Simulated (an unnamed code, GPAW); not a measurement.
## ZrS2 (model structure): what the settings do to the optical spectrum

How far do the settings move the optical read-outs of ZrS2 (model structure)? The cell was made here by substitution or stacking, whether or not such a phase is known. The cell is first relaxed with the unnamed code.

Method: DFT, LDA, plane-wave PAW (GPAW data sets), scalar-relativistic, RPA, optical limit, in GPAW 26.7.0.

## Step 1: The structure

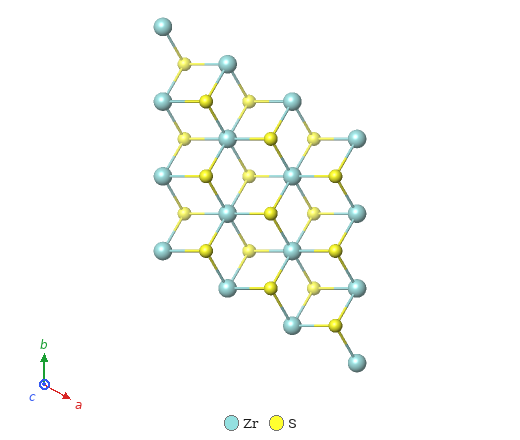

Start, viewed from above; zirconium light teal, sulfur yellow. 3×3×1 cells are drawn. Some periodic images of atoms are drawn too.

The cell holds 3 atoms: 1 Zr and 2 S. Its edges and angles: a = 3.536 Å, b = 3.536 Å, c = 29.703 Å, α = 90.0°, β = 90.0°, γ = 120.0°. All Ti replaced by Zr in a single layer of TiS2. Vacuum lies along c. The height across the vacuum is the one that the program set for its solve, not the one typed.

## Step 2: Relaxation

The structure was built or cut out here, so it is relaxed before any spectrum is computed.

This step: DFT, LDA, plane-wave PAW, default files, scalar-relativistic, relaxation (unnamed code).

input.yaml reads:

```yaml
crystal:
  lattice:
    - [3.53649189, 0.0, 0.0]
    - [-1.76824595, 3.06269182, 0.0]
    - [0.0, 0.0, 18.8475]
  atoms:
    - { symbol: Zr, position: [0.0, 0.0, 0.5] }
    - { symbol: S, position: [0.33333333, 0.66666667, 0.42170327] }
    - { symbol: S, position: [0.66666667, 0.33333333, 0.57829673] }
  periodic: [true, true, false]
kpoints:
  mp_grid: { grid: [7, 7, 1] }
scf:
  occupations: { method: fermi_dirac, width: 0.05 }
hamiltonian:
  xc: lda
output:
  forces: true
  stress: true
relax:
  f_tol: 0.02
  max_steps: 50
  cell: {}
```

Command:

```
$ dft run input.yaml --threads 1 --pin off --max-ram 4096MiB --backend cpu --events-out ev --progress --plain --runs-dir out
```

Numbers of over 12 decimals in the logs are rounded to 6 here.

Log:

```text
[...]
F+E_penalty+E_count = -5821.12278108 eV   max|allowed force component| = 7.903e-4 eV/Å   (the final SCF, on the basis selected at the relaxed cell)
  cell:  # Å, volume = 334.8464 Å³
    - [3.607936, 2.9450696369128127e-9, 0]
    - [-1.803968, 3.124564, 0]
    - [0, 0, 29.702790]
  atoms:
    - { symbol: Zr, position: [0, 0, 0.317268] }
    - { symbol: S, position: [0.333333, 0.666667, 0.268808] }
    - { symbol: S, position: [0.666667, 0.333333, 0.365728] }
[key lines of the parts left out:]
SCF converged after 6 iterations
Free energy (F): -5821.122781 eV
Fermi energy:    -6.022088 eV
P = ½ c Tr σ = 0.0002 N/m
```

Run time: 14 s. Hardware: 1 thread of Arm Neoverse V2, shared host; peak memory 0.42 GiB.

With the open boundary the program solves in a cell lengthened to 29.7 Å along the normal; volumes below are of that cell.

Step by step:

| step | energy less that of the first step (eV) | largest force component (eV/Å) | volume (Å³) |
| --- | --- | --- | --- |
| 1 | 0.0000 | 0.0300 | 321.72 |
| 2 | -0.0256 | 0.1407 | 336.38 |
| 3 | -0.0243 | 0.1900 | 336.17 |
| 4 | -0.0276 | 0.0062 | 335.40 |
| 5 | -0.0277 | 0.0006 | 334.85 |
| 6* | -0.0281 | 0.0008 | 334.85 |

Relaxation steps marked * repeat the geometry before them on a plane-wave basis chosen anew for their cell, so energy and pressure can jump there. Relaxation step 3 was tried and not accepted.

Forces are held to the 12 operations that the run works with; a distortion that breaks them can't arise in this run.

| cell as run | before | after | change |
| --- | --- | --- | --- |
| a (Å) | 3.536 | 3.608 | +2.0 % |
| b (Å) | 3.536 | 3.608 | +2.0 % |

The atoms that moved most (Å, along periodic axes as changes of fractional coordinates times the final cell, across vacuum about the mean position):

| atom | dx | dy | dz | length |
| --- | --- | --- | --- | --- |
| S3 | 0.000 | 0.000 | -0.036 | 0.036 |
| S2 | 0.000 | 0.000 | 0.036 | 0.036 |

The relaxed structure:

```xyz
3
Lattice="3.6079 0.0000 0.0000 -1.8040 3.1246 0.0000 0.0000 0.0000 29.7028" Properties=species:S:1:pos:R:3
Zr    0.0000    0.0000    9.4238
S     0.0000    2.0830    7.9844
S     1.8040    1.0415   10.8631
```

The relaxation ends with a largest force component of 7.9e-4 eV/Å.

## Step 3: Ground state

First the ground state: is it a metal or has it a gap?

This step: DFT, LDA, plane-wave PAW (GPAW data sets), scalar-relativistic, ground state (GPAW 26.7.0).

The cell differs from the one that the last finished run ended in (c 29.703 → 18.848 Å).

gs.py reads:

```python
from ase import Atoms
from ase.dft.bandgap import bandgap
from gpaw import GPAW, PW, FermiDirac

atoms = Atoms(['Zr', 'S', 'S'],
              cell=[[3.60793619, 0.00000000, 0.00000000],
                    [-1.80396810, 3.12456439, 0.00000000],
                    [0.00000000, 0.00000000, 18.84750000]],
              scaled_positions=[[1.00000000, 0.00000000, 0.50000000],
                                [0.33333333, 0.66666667, 0.42362926],
                                [0.66666667, 0.33333333, 0.57637074]],
              pbc=[True, True, False])
atoms.calc = GPAW(mode=PW(500), xc='LDA', kpts={'size': (7, 7, 1), 'gamma': True},
                  occupations=FermiDirac(0.05), maxiter=150, txt='gs.txt')
print('energy (eV)', atoms.get_potential_energy())
print('Fermi level (eV)', atoms.calc.get_fermi_level())
print('valence electrons', atoms.calc.get_number_of_electrons())
print('gap (eV)', bandgap(atoms.calc, output=None)[0])
print('direct gap (eV)', bandgap(atoms.calc, direct=True, output=None)[0])
atoms.calc.write('gs.gpw')
```

Command:

```
$ OMP_NUM_THREADS=1 python gs.py
```

Log:

```text
__  _  _
 | _ |_)|_||  |
 |__||  | ||/\| - 26.7.0

Versions:
  Python: 3.12.14
  ASE:    3.29.0
  Numpy:  2.5.5
  Scipy:  1.18.1
  Libxc:  7.0.0

Input parameters:
  mode=PW(ecut=500.0),
  kpts=MonkhorstPack(size=(7, 7, 1), gamma=True),
  maxiter=150,
  occupations=Occupations(name='fermi-dirac', width=0.05, fixmagmom=False),
  xc=XC(name='LDA')

Diagonalizing LCAO Hamiltonian
Converting LCAO to pw mode

             S
[...]
|         17 |         2.638 |     0.000 |
|         18 |         3.124 |     0.000 |

Gap: 1.009 eV
Transition (v -> c):
  (s=0, k=0, n=11, [0.00, 0.00, 0.00]) -> (s=0, k=3, n=12, [0.00, 0.43, 0.00])
Direct/indirect transitions are different
Direct gap: 1.560 eV
Transition at: (s=0, k=0, n=11, [0.00, 0.00, 0.00])
vacuum-level: 3.613  # V

--- standard output ---
energy (eV) -22.172831
Fermi level (eV) -2.413593
valence electrons 24.0
gap (eV) 1.009497
direct gap (eV) 1.560059
[key lines of the parts left out:]
Converged in 10 steps
Free energy:     -22.172835
dipole moment: (-6.593430, -11.420155, 0.000006)  # |e|*Ang
```

This step gave:

```
energy                 : -22.17 eV
Fermi energy           : -2.414 eV
gap on the k-mesh      : 1.009 eV
direct gap on the mesh : 1.560 eV
electrons              : 24
```

There is a gap, 1.01 eV on this mesh (points off the mesh can give less), so no carriers' term is needed.

## Step 4: Bands for the response

At the fixed density, many empty bands are solved on the mesh of the response, since the spectrum sums over them.

This step: DFT, LDA, plane-wave PAW (GPAW data sets), scalar-relativistic, bands at fixed density (GPAW 26.7.0).

nscf.py reads:

```python
from ase.dft.bandgap import bandgap
from gpaw import GPAW, FermiDirac

calc = GPAW('gs.gpw').fixed_density(kpts={'size': (18, 18, 1), 'gamma': True}, nbands=31, convergence={'bands': 25},
                                    occupations=FermiDirac(0.001), txt='nscf.txt')
print('gap (eV)', bandgap(calc, output=None)[0])
print('direct gap (eV)', bandgap(calc, direct=True, output=None)[0])
calc.write('full.gpw', mode='all')
```

Command:

```
$ OMP_NUM_THREADS=1 python nscf.py
```

Log:

```text
Diagonalizing LCAO Hamiltonian
Converting LCAO to pw mode
convergence criteria:
- Maximum integral of absolute [eigenst]ate change: 4e-08 eV^2 / valence electron
maximum number of iterations: 150

SCF iterations
|iter     |      energy | eigst |  dens |
|iter:   1||             | +2.29 |       |
|iter:   2||             | +0.92 |       |
|iter:   3||             | +0.39 |       |
[...]
|iter:  10||             | -6.16 |       |
|iter:  11||             | -6.87 |       |
|iter:  12||             | -7.50c|       |
SCF steps: 12
  __  _  _
 | _ |_)|_||  |
 |__||  | ||/\| - 26.7.0

Versions:
  Python: 3.12.14
  ASE:    3.29.0
  Numpy:  2.5.5
  Scipy:  1.18.1
  Libxc:  7.0.0

Input parameters:
  mode=PW(ecut=500.0),
  convergence={'bands': 25},
  gpts=array([20, 20, 98]),
  kpts=MonkhorstPack(size=(18, 18, 1), gamma=True),
  maxiter=150,
  nbands=31,
  occupations=Occupations(name='fermi-dirac', width=0.001, fixmagmom=False),
  parallel={},
  xc=XC(name='LDA')

--- standard output ---
gap (eV) 0.970818
direct gap (eV) 1.560059
```

Numbers from this step:

```
gap on the k-mesh : 0.9708 eV
```

## Step 5: Dielectric function, RPA

Transitions between filled and empty bands, summed over the zone, give the optical response, so mesh, band count and broadening shape it.

The induced potential is part of this response.

This step: DFT, LDA, plane-wave PAW (GPAW data sets), scalar-relativistic, RPA, optical limit (GPAW 26.7.0).

df.py reads:

```python
from gpaw.response.df import DielectricFunction

df = DielectricFunction('full.gpw', frequencies={'type': 'nonlinear', 'domega0': 0.03, 'omega2': 8},
                        ecut=50,
                        eta=0.15,
                        nbands=25,
                        truncation='2D',
                        txt='df.txt')
for direction in ['x', 'z']:
    df.get_polarizability(xc='RPA', direction=direction, filename=f'df_{direction}.csv')
```

Command:

```
$ OMP_NUM_THREADS=1 python df.py
```

Log:

```text
Using integrator: PointIntegrator
NonLinearFrequencyDescriptor(from 0.000 to 59.990 eV, 488 points)
Nonperiodic BCs:  [False False  True]
Using integrator: PointIntegrator
NonLinearFrequencyDescriptor(from 0.000 to 59.990 eV, 488 points)
Nonperiodic BCs:  [False False  True]

Calculating chi0 body with:
    Ground state adapter containing:
    Number of spins: 1
    Number of kpoints: 324
    Number of irreducible kpoints: 164
    Number of completely occupied states: 12
    Number of partially occupied states: 12

    Linear response parametrization:
    q_c: [0.0, 0.0, 0.0]
[...]
Calculating chi0 optical extensions with:
    Ground state adapter containing:
    Number of spins: 1
    Number of kpoints: 324
    Number of irreducible kpoints: 164
    Number of completely occupied states: 12
    Number of partially occupied states: 12

    Linear response parametrization:
    Number of frequency points: 488
    Planewave cutoff: 50.0
    Number of bands: 25
    Number of planewaves: 165
    Broadening (eta): 0.15
Integrating chi0 head and wings.

Symmetries of q_c:
    Direct symmetries (Uq -> q): 2
    Indirect symmetries (TUq -> q): 0
In total 2 allowed symmetries.

164 groups of equivalent kpoints. 49.382716% reduction.

Integral kind: spectral function wings
```

Read-outs, printed or worked out from the files:

```
static polarisability along x : 4.695 Å
```

Values under the direct gap are tails of Lorentzian lines. Absorbance of the free sheet, E ∥ x against photon energy; read off at these points:

| photon energy (eV) | absorbance of the free sheet, E ∥ x (%) |
| --- | --- |
| 0.00 | 0 |
| 0.50 | 0.0320 |
| 1.00 | 0.189 |
| 1.50 | 1.36 |
| 2.00 | 7.01 |
| 2.36 | 10.8 |
| 2.50 | 10.2 |
| 3.00 | 5.20 |
| 3.50 | 3.15 |
| 4.00 | 5.05 |
| 4.50 | 7.01 |
| 5.00 | 10.7 |
| 5.50 | 12.4 |

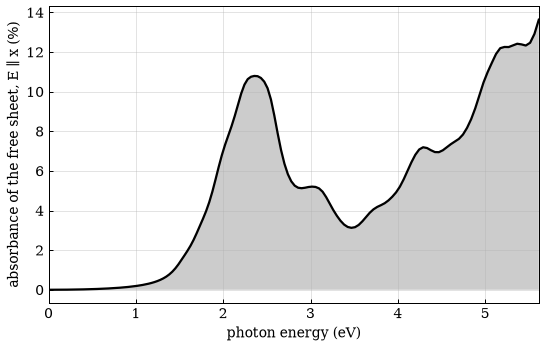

Absorbance of the free sheet, E ∥ x against photon energy.

The absorbance of the free sheet, E ∥ x has a distinct peak at 2.36 eV. 

## Step 6: Local-field cutoff, 15 eV

Local fields come from the short-wavelength part of the response; the cutoff sets how many plane waves describe it.

df.py reads:

```python
from gpaw.response.df import DielectricFunction

df = DielectricFunction('full.gpw', frequencies={'type': 'nonlinear', 'domega0': 0.03, 'omega2': 8},
                        ecut=15,
                        eta=0.15,
                        nbands=25,
                        truncation='2D',
                        txt='df.txt')
for direction in ['z']:
    df.get_polarizability(xc='RPA', direction=direction, filename=f'df_{direction}.csv')
```

Command:

```
$ OMP_NUM_THREADS=1 python df.py
```

Log:

```text
Using integrator: PointIntegrator
NonLinearFrequencyDescriptor(from 0.000 to 59.990 eV, 488 points)
Nonperiodic BCs:  [False False  True]
Using integrator: PointIntegrator
NonLinearFrequencyDescriptor(from 0.000 to 59.990 eV, 488 points)
Nonperiodic BCs:  [False False  True]

Calculating chi0 body with:
    Ground state adapter containing:
    Number of spins: 1
    Number of kpoints: 324
    Number of irreducible kpoints: 164
    Number of completely occupied states: 12
    Number of partially occupied states: 12

    Linear response parametrization:
    q_c: [0.0, 0.0, 0.0]
[...]
Calculating chi0 optical extensions with:
    Ground state adapter containing:
    Number of spins: 1
    Number of kpoints: 324
    Number of irreducible kpoints: 164
    Number of completely occupied states: 12
    Number of partially occupied states: 12

    Linear response parametrization:
    Number of frequency points: 488
    Planewave cutoff: 15.0
    Number of bands: 25
    Number of planewaves: 11
    Broadening (eta): 0.15
Integrating chi0 head and wings.

Symmetries of q_c:
    Direct symmetries (Uq -> q): 2
    Indirect symmetries (TUq -> q): 0
In total 2 allowed symmetries.

164 groups of equivalent kpoints. 49.382716% reduction.

Integral kind: spectral function wings
```

The local-field cutoff is low, so local fields may not be converged.

The Im polarisability per area has structure finer than the step of the table below, so its rows give means over 0.5 eV, whole bins alone (the curve runs from 0 to 5.61 eV). Peaks (eV: height): base run 3.59: 0.0255; local-field cutoff, 15 eV 3.55: 0.0329.

The runs together. The Im polarisability per area by photon energy; means over each step:

| photon energy (eV) | base run (Å) | local-field cutoff, 15 eV (Å) |
| --- | --- | --- |
| 0.5 | 2.8e-4 | 3.4e-4 |
| 1.0 | 6.1e-4 | 7.5e-4 |
| 1.5 | 0.00113 | 0.00150 |
| 2.0 | 0.00301 | 0.00491 |
| 2.5 | 0.00810 | 0.0130 |
| 3.0 | 0.00915 | 0.0128 |
| 3.5 | 0.0204 | 0.0267 |
| 4.0 | 0.0189 | 0.0225 |
| 4.5 | 0.0133 | 0.0154 |
| 5.0 | 0.0149 | 0.0164 |

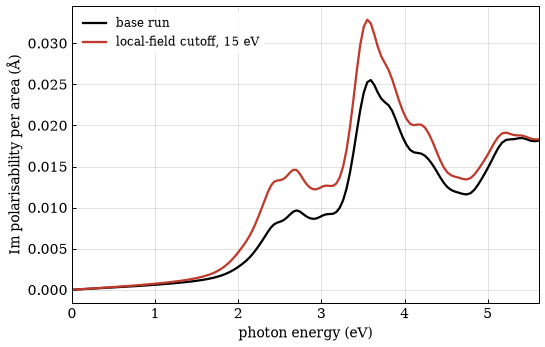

Im polarisability per area against photon energy.

## Step 7: Tetrahedron sum

Tetrahedron integration interpolates energies linearly between mesh points.

df.py reads:

```python
from gpaw.response.df import DielectricFunction

df = DielectricFunction('full.gpw', frequencies={'type': 'nonlinear', 'domega0': 0.03, 'omega2': 8},
                        ecut=50,
                        eta=0.15,
                        nbands=25,
                        truncation='2D',
                        integrationmode='tetrahedron integration',
                        txt='df.txt')
for direction in ['x']:
    df.get_polarizability(xc='RPA', direction=direction, filename=f'df_{direction}.csv')
```

Command:

```
$ OMP_NUM_THREADS=1 python df.py
```

Log:

```text
Using integrator: TetrahedronIntegrator
NonLinearFrequencyDescriptor(from 0.000 to 59.990 eV, 488 points)
Nonperiodic BCs:  [False False  True]
Using integrator: TetrahedronIntegrator
NonLinearFrequencyDescriptor(from 0.000 to 59.990 eV, 488 points)
Nonperiodic BCs:  [False False  True]

Calculating chi0 body with:
    Ground state adapter containing:
    Number of spins: 1
    Number of kpoints: 324
    Number of irreducible kpoints: 164
    Number of completely occupied states: 12
    Number of partially occupied states: 12

    Linear response parametrization:
[...]
164 groups of equivalent kpoints. 49.382716% reduction.

Calculating chi0 optical extensions with:
    Ground state adapter containing:
    Number of spins: 1
    Number of kpoints: 324
    Number of irreducible kpoints: 164
    Number of completely occupied states: 12
    Number of partially occupied states: 12

    Linear response parametrization:
    Number of frequency points: 488
    Planewave cutoff: 50.0
    Number of bands: 25
    Number of planewaves: 165
    Broadening (eta): 0.15
Integrating chi0 head and wings.

Symmetries of q_c:
    Direct symmetries (Uq -> q): 2
    Indirect symmetries (TUq -> q): 0
In total 2 allowed symmetries.

164 groups of equivalent kpoints. 49.382716% reduction.
```

Numbers from this step:

- static polarisability along x: 4.596 Å

The tetrahedron sum gives smoother curves; where it departs from the point sum, at least one of the two isn't converged on this mesh.

The absorbance of the free sheet has structure finer than the step of the table below, so its rows give means over 0.5 eV, whole bins alone (the curve runs from 0 to 5.61 eV). Peaks (eV: height): base run 2.36: 10.8; tetrahedron sum 2.36: 11.7.

The runs together. Table of absorbance of the free sheet by photon energy; means over each step:

| photon energy (eV) | base run (%) | tetrahedron sum (%) |
| --- | --- | --- |
| 0.5 | 0.0364 | 0.0309 |
| 1.0 | 0.213 | 0.164 |
| 1.5 | 1.55 | 0.905 |
| 2.0 | 6.88 | 6.24 |
| 2.5 | 9.29 | 10.1 |
| 3.0 | 5.06 | 5.78 |
| 3.5 | 3.53 | 4.07 |
| 4.0 | 5.31 | 5.32 |
| 4.5 | 7.23 | 7.17 |
| 5.0 | 10.4 | 10.9 |

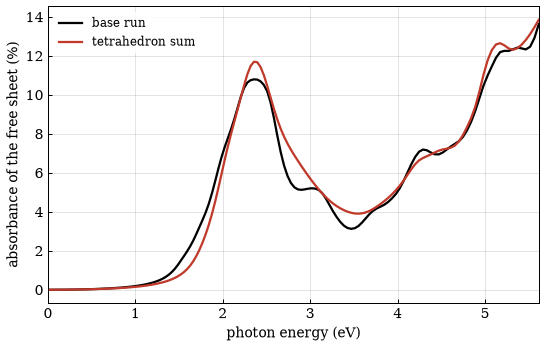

Absorbance of the free sheet, plotted against photon energy.

The static polarisability goes from 4.69 to 4.60 Å.

[end of part 1 of 2]

[Machine, clock and banner lines and Python warnings are left out of the logs.]

[Logs are printed without paths, hosts, clocks, repeated set-up lines and the standing remarks that a program may print on its own settings, such as how far it seeks lower states.]

[Hosts, paths, dates, database ids (printed as entryN), source tags and the programs' standing remarks are cut or masked in the printed files.]
